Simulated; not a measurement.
Cd₁₀H₃₀Te₁₀: single-point calculation

Cd₁₀H₃₀Te₁₀ (Cd10Te10 zinc blende bond sphere), computed with RKS PBE0-D4/def2-TZVP.

The geometry comes from this level: PBE-D4/def2-SVP. Figures and captions count atoms from 1; the log counts them from 0 in places.

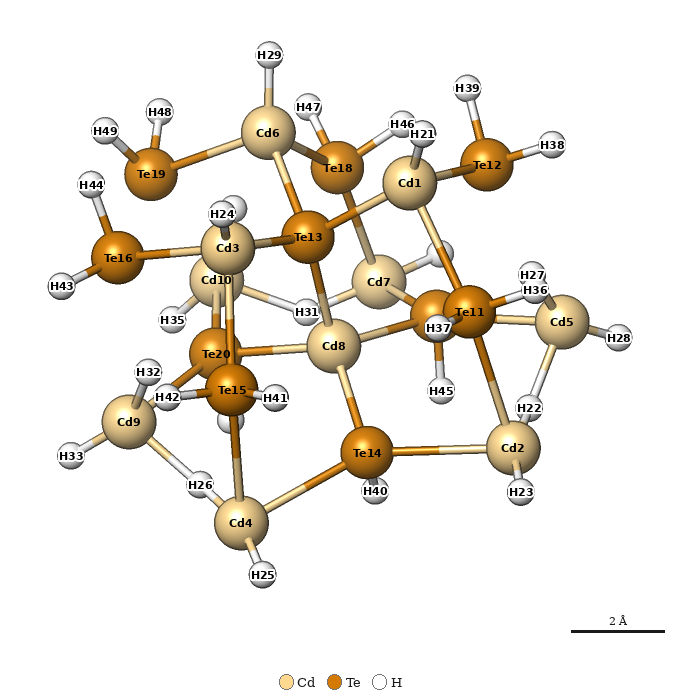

Fig. 1: The structure (ball-and-stick view, seen at a tilt; atoms are numbered from 1 in the order of the input). Sticks mark near contacts. Bond lengths as drawn: Cd–H 1.69 to 2.08 Å, Cd–Te 2.83 to 3.37 Å and H–Te 1.68 to 1.72 Å.

Input
```yaml
crystal:
  periodic: [false, false, false]
  atoms:
    - {symbol: Cd, position_ang: [-2.766420, -2.875170, -0.173731]}
    - {symbol: Cd, position_ang: [-1.898346, 0.794252, -5.134370]}
    - {symbol: Cd, position_ang: [-3.130943, 0.413797, 2.527034]}
    - {symbol: Cd, position_ang: [-1.295702, 5.197892, -0.955709]}
    - {symbol: Cd, position_ang: [-0.035783, -2.253894, -4.815380]}
    - {symbol: Cd, position_ang: [0.432951, -2.495499, 2.730312]}
    - {symbol: Cd, position_ang: [4.844021, -1.359060, -1.403351]}
    - {symbol: Cd, position_ang: [0.534284, 0.715525, -0.876383]}
    - {symbol: Cd, position_ang: [0.352596, 4.447659, 2.111642]}
    - {symbol: Cd, position_ang: [4.698016, 0.453122, 1.653200]}
    - {symbol: Te, position_ang: [-3.112568, -1.129005, -2.688776]}
    - {symbol: Te, position_ang: [-0.494013, -4.281819, -1.616473]}
    - {symbol: Te, position_ang: [-1.103119, -0.869482, 0.969158]}
    - {symbol: Te, position_ang: [-1.008190, 2.448537, -2.541444]}
    - {symbol: Te, position_ang: [-3.067068, 2.992997, 0.873632]}
    - {symbol: Te, position_ang: [-0.997449, 1.645416, 4.273370]}
    - {symbol: Te, position_ang: [1.886223, -1.112123, -2.586692]}
    - {symbol: Te, position_ang: [2.825345, -2.833836, 0.831115]}
    - {symbol: Te, position_ang: [2.203766, -0.550722, 4.287490]}
    - {symbol: Te, position_ang: [2.065879, 2.061393, 1.092839]}
    - {symbol: H, position_ang: [-4.120235, -3.808893, 0.261076]}
    - {symbol: H, position_ang: [-0.500688, -0.247609, -5.114272]}
    - {symbol: H, position_ang: [-3.269306, 1.644691, -5.636649]}
    - {symbol: H, position_ang: [-4.654200, -0.018827, 3.149712]}
    - {symbol: H, position_ang: [-2.495091, 6.021265, -1.814222]}
    - {symbol: H, position_ang: [0.034262, 4.836288, 0.117778]}
    - {symbol: H, position_ang: [-1.289609, -2.680664, -3.613072]}
    - {symbol: H, position_ang: [0.954785, -2.686561, -6.128354]}
    - {symbol: H, position_ang: [0.049891, -3.910676, 3.608574]}
    - {symbol: H, position_ang: [5.515275, -2.626592, -2.292077]}
    - {symbol: H, position_ang: [4.655776, 0.038171, -0.372096]}
    - {symbol: H, position_ang: [-1.105498, 3.437360, 2.438527]}
    - {symbol: H, position_ang: [1.411052, 5.635437, 2.719463]}
    - {symbol: H, position_ang: [3.771455, -0.978850, 2.224441]}
    - {symbol: H, position_ang: [5.946704, 1.576989, 1.925478]}
    - {symbol: H, position_ang: [-4.064455, -2.188588, -3.582354]}
    - {symbol: H, position_ang: [-4.539236, -0.349186, -2.148650]}
    - {symbol: H, position_ang: [-1.471761, -5.305398, -2.518578]}
    - {symbol: H, position_ang: [-0.381602, -5.487321, -0.413797]}
    - {symbol: H, position_ang: [0.434871, 2.942144, -3.249547]}
    - {symbol: H, position_ang: [-4.588312, 2.785982, 0.110926]}
    - {symbol: H, position_ang: [-3.820411, 3.922872, 2.054196]}
    - {symbol: H, position_ang: [-1.801939, 2.882777, 5.079244]}
    - {symbol: H, position_ang: [-1.309310, 0.617263, 5.610684]}
    - {symbol: H, position_ang: [2.401453, 0.167976, -3.548038]}
    - {symbol: H, position_ang: [2.306555, -4.324218, 0.150123]}
    - {symbol: H, position_ang: [3.710331, -3.703611, 1.968356]}
    - {symbol: H, position_ang: [3.121588, -1.887111, 4.738286]}
    - {symbol: H, position_ang: [1.281556, -0.760883, 5.712979]}
    - {symbol: H, position_ang: [2.882632, 3.045772, 0.004381]}
basis:
  gaussian: {orbitals: def2-TZVP, fitting: {mean_field: def2-universal-jkfit}, initial_orbitals: start.molden}
hamiltonian: {xc: pbe0, dispersion: d4}
scf: {omitted_lower_state_checks: [starts]}
output: {forces: true, orbitals: {seedname: orbitals}}
```

Machine: 11 CPU threads and a GPU, shared host.

Launch command:
```bash
dft run in.yaml --threads 11 --pin off --events-out ev --progress --plain --max-ram 174080MiB --backend cuda --devices 0, --max-vram 75GiB
```

Log
```
Functional definition: PBE0
  name "PBE0"
  cite "Adamo & Barone, J. Chem. Phys. 110, 6158 (1999) doi:10.1063/1.478522"
  cite "Perdew, Burke & Ernzerhof, Phys. Rev. Lett. 77, 3865 (1996) doi:10.1103/PhysRevLett.77.3865"
  parent pbe
  parameter a = 0.25
  parameter kappa = 0.804
  parameter beta = 0.06672455060314922
  exchange = (1 - a)*pbe_x(kappa = kappa, mu = beta*pi^2/3) + a*exact_x
  correlation = pbe_c(beta = beta)
these checks for a lower state are left out or cut short: starts
5270 factors; integrals over basis functions are off by at most 6.3e-1 eV
mean field evaluation 1: about -119071.6418 eV, gradient 7.1e1 eV
mean field evaluation 2: about -119074.3407 eV, gradient 3.5e0 eV
mean field evaluation 4: about -119074.4183 eV, gradient 1.0e-1 eV
mean field evaluation 8: about -119074.4184 eV, gradient 2.6e-5 eV
mean field -119074.41835104 eV, -4375.9041628610 hartree, gradient 2.6e-5 eV, S^2 0.000000; 0 other end points of the search recorded, 0 dependent functions left out
the calculation of the forces begins
reference -119074.41846112 eV, -4375.9041669064 hartree; 235, 235 occupied and 845, 845 virtual orbitals, 5270 factors
Total energy: -119078.24319156 eV, -4376.0447231576 hartree
Atom 0 at    -2.766420    -2.875170    -0.173731 Å, force     0.058815     0.048498     0.003449 eV/Å
Atom 1 at    -1.898346     0.794252    -5.134370 Å, force     0.003337     0.002178     0.037640 eV/Å
Atom 2 at    -3.130943     0.413797     2.527034 Å, force     0.068287    -0.007930    -0.035753 eV/Å
Atom 3 at    -1.295702     5.197892    -0.955709 Å, force    -0.009153    -0.040668     0.006829 eV/Å
Atom 4 at    -0.035783    -2.253894    -4.815380 Å, force     0.003889     0.009952     0.003742 eV/Å
Atom 5 at     0.432951    -2.495499     2.730312 Å, force    -0.013976     0.050197    -0.044634 eV/Å
Atom 6 at     4.844021    -1.359060    -1.403351 Å, force    -0.045727    -0.008683     0.013621 eV/Å
Atom 7 at     0.534284     0.715525    -0.876383 Å, force     0.013578    -0.001193     0.013740 eV/Å
Atom 8 at     0.352596     4.447659     2.111642 Å, force     0.006551    -0.006936     0.000368 eV/Å
Atom 9 at     4.698016     0.453122     1.653200 Å, force     0.005171     0.016850    -0.007650 eV/Å
Atom 10 at    -3.112568    -1.129005    -2.688776 Å, force    -0.620169    -0.090032    -0.047060 eV/Å
Atom 11 at    -0.494013    -4.281819    -1.616473 Å, force    -0.263723    -0.549313     0.109612 eV/Å
Atom 12 at    -1.103119    -0.869482     0.969158 Å, force    -0.063663    -0.073650     0.051777 eV/Å
Atom 13 at    -1.008190     2.448537    -2.541444 Å, force     0.414117     0.047096    -0.090984 eV/Å
Atom 14 at    -3.067068     2.992997     0.873632 Å, force    -0.602585     0.140348     0.115962 eV/Å
Atom 15 at    -0.997449     1.645416     4.273370 Å, force    -0.333998     0.030667     0.548855 eV/Å
Atom 16 at     1.886223    -1.112123    -2.586692 Å, force     0.078783     0.405184    -0.160769 eV/Å
Atom 17 at     2.825345    -2.833836     0.831115 Å, force     0.053134    -0.608609     0.144656 eV/Å
Atom 18 at     2.203766    -0.550722     4.287490 Å, force    -0.055269    -0.438089     0.443470 eV/Å
Atom 19 at     2.065879     2.061393     1.092839 Å, force     0.135653     0.181284    -0.354531 eV/Å
Atom 20 at    -4.120235    -3.808893     0.261076 Å, force     0.081992     0.054751    -0.027431 eV/Å
Atom 21 at    -0.500688    -0.247609    -5.114272 Å, force    -0.061214     0.051152    -0.013487 eV/Å
Atom 22 at    -3.269306     1.644691    -5.636649 Å, force     0.073690    -0.052589     0.015850 eV/Å
Atom 23 at    -4.654200    -0.018827     3.149712 Å, force     0.092962     0.028733    -0.040015 eV/Å
Atom 24 at    -2.495091     6.021265    -1.814222 Å, force     0.076170    -0.034995     0.054023 eV/Å
Atom 25 at     0.034262     4.836288     0.117778 Å, force    -0.060764     0.029826    -0.063483 eV/Å
Atom 26 at    -1.289609    -2.680664    -3.613072 Å, force     0.027758    -0.017722    -0.051460 eV/Å
Atom 27 at     0.954785    -2.686561    -6.128354 Å, force    -0.046700     0.009076     0.066199 eV/Å
Atom 28 at     0.049891    -3.910676     3.608574 Å, force     0.025088     0.085003    -0.050134 eV/Å
Atom 29 at     5.515275    -2.626592    -2.292077 Å, force    -0.021608     0.070115     0.045007 eV/Å
Atom 30 at     4.655776     0.038171    -0.372096 Å, force     0.019106    -0.054315    -0.058609 eV/Å
Atom 31 at    -1.105498     3.437360     2.438527 Å, force     0.032379     0.053497     0.016411 eV/Å
Atom 32 at     1.411052     5.635437     2.719463 Å, force    -0.050068    -0.057065    -0.014285 eV/Å
Atom 33 at     3.771455    -0.978850     2.224441 Å, force     0.038489     0.027555     0.015699 eV/Å
Atom 34 at     5.946704     1.576989     1.925478 Å, force    -0.071188    -0.060942    -0.000740 eV/Å
Atom 35 at    -4.064455    -2.188588    -3.582354 Å, force     0.261811     0.255304     0.212219 eV/Å
Atom 36 at    -4.539236    -0.349186    -2.148650 Å, force     0.362809    -0.195520    -0.132280 eV/Å
Atom 37 at    -1.471761    -5.305398    -2.518578 Å, force     0.239415     0.272122     0.196965 eV/Å
Atom 38 at    -0.381602    -5.487321    -0.413797 Å, force    -0.022649     0.306317    -0.292451 eV/Å
Atom 39 at     0.434871     2.942144    -3.249547 Å, force    -0.337115    -0.114832     0.159156 eV/Å
Atom 40 at    -4.588312     2.785982     0.110926 Å, force     0.389532     0.051280     0.190953 eV/Å
Atom 41 at    -3.820411     3.922872     2.054196 Å, force     0.214042    -0.230080    -0.284174 eV/Å
Atom 42 at    -1.801939     2.882777     5.079244 Å, force     0.216110    -0.314682    -0.240577 eV/Å
Atom 43 at    -1.309310     0.617263     5.610684 Å, force     0.076836     0.256436    -0.342723 eV/Å
Atom 44 at     2.401453     0.167976    -3.548038 Å, force    -0.124664    -0.312977     0.227829 eV/Å
Atom 45 at     2.306555    -4.324218     0.150123 Å, force     0.127287     0.373964     0.174407 eV/Å
Atom 46 at     3.710331    -3.703611     1.968356 Å, force    -0.217123     0.244388    -0.281310 eV/Å
Atom 47 at     3.121588    -1.887111     4.738286 Å, force    -0.210767     0.341009    -0.131627 eV/Å
Atom 48 at     1.281556    -0.760883     5.712979 Å, force     0.227283     0.059229    -0.364836 eV/Å
Atom 49 at     2.882632     3.045772     0.004381 Å, force    -0.191952    -0.231189     0.262563 eV/Å
Dipole moment:    -0.683088    -0.616721     0.776647 e Å
Checks for a lower state left out: starts
```

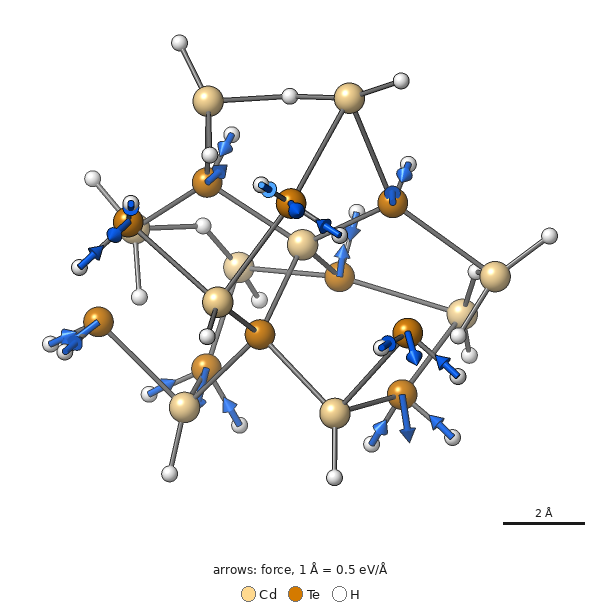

Fig. 2: Forces on the atoms as blue arrows (ball-and-stick view, seen at a tilt); the smallest are left out. The largest act on Te16 (0.64 eV/Å); Te11, Te15, Te18, Te19 (0.63 eV/Å); Te12 (0.62 eV/Å); H43 (0.45 eV/Å), among others. Atoms are counted from 1 in the order of the input and aren't labelled in the picture. The geometry is not a stationary point of this energy.

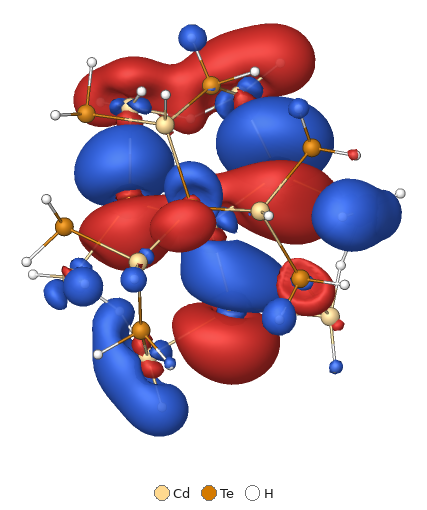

Fig. 3: One frontier orbital at ±0.03 Å⁻³ᐟ² (blue and red are the two phases), seen face on. The HOMO−1, at −6.68 eV. Its weight (Hirshfeld) is mainly on Te17 (30 %), Te14 (20 %) and Te20 (15 %).

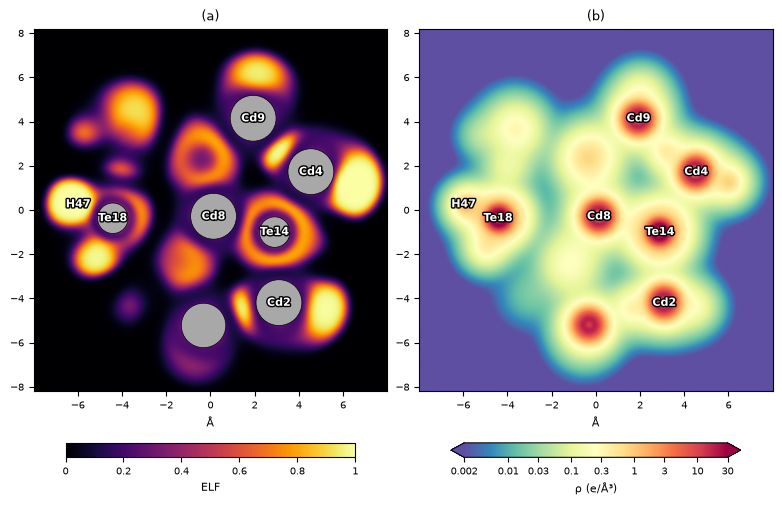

Fig. 4: (a) electron localisation function; (b) electron density on the plane of atoms Cd4, Te14 and Cd8. Grey discs, where drawn, cover atomic cores. Atoms in the plane: Cd, Te and H. Cd–Te (2.86 Å): ρ is about 0.32 e/Å³ halfway; the ELF peaks at about 0.70 in the valence shell of Te, 1.2 Å from its nucleus, and is about 0.50 at the midpoint. Te–H (1.68 Å): ρ at the midpoint is about 1.2 e/Å³, with its minimum of 0.88 e/Å³ about 1.1 Å from Te; the ELF climbs to about 1 towards the hydrogen, as it does in any bond to H.

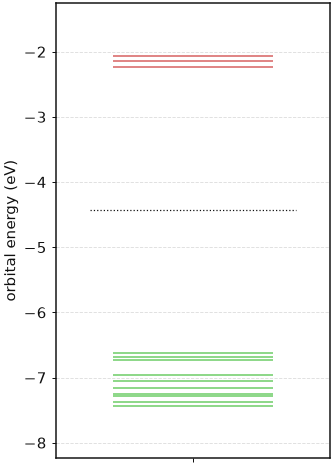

Fig. 5: Orbital energies near the frontier; the dotted line parts filled from empty levels, and levels within 0.02 eV of each other stand side by side. Highest filled −6.63 eV, lowest empty −2.23 eV, 4.40 eV apart.

Summary

```json
{"quantity": "outcome", "value": "converged"}
{"quantity": "total energy", "value": "−119078.2432 eV"}
{"quantity": "mean-field energy", "value": "−119074.4185 eV"}
{"quantity": "dispersion energy", "value": "−3.8247 eV"}
{"quantity": "SCF solution under orbital rotations", "value": "stable"}
{"quantity": "HOMO", "value": "−6.63 eV"}
{"quantity": "LUMO", "value": "−2.23 eV"}
{"quantity": "largest force (length of the vector)", "value": "0.643 eV/Å"}
{"quantity": "dipole moment", "value": "5.78 D"}
{"quantity": "wall time", "value": "21 s (CPU time 38 s)"}
{"quantity": "peak memory", "value": "4.7 GiB"}
```

Hardware: one NVIDIA H100 GPU, with 11 threads of AMD EPYC 7R13. The machine was shared with other jobs. The program was a development build.
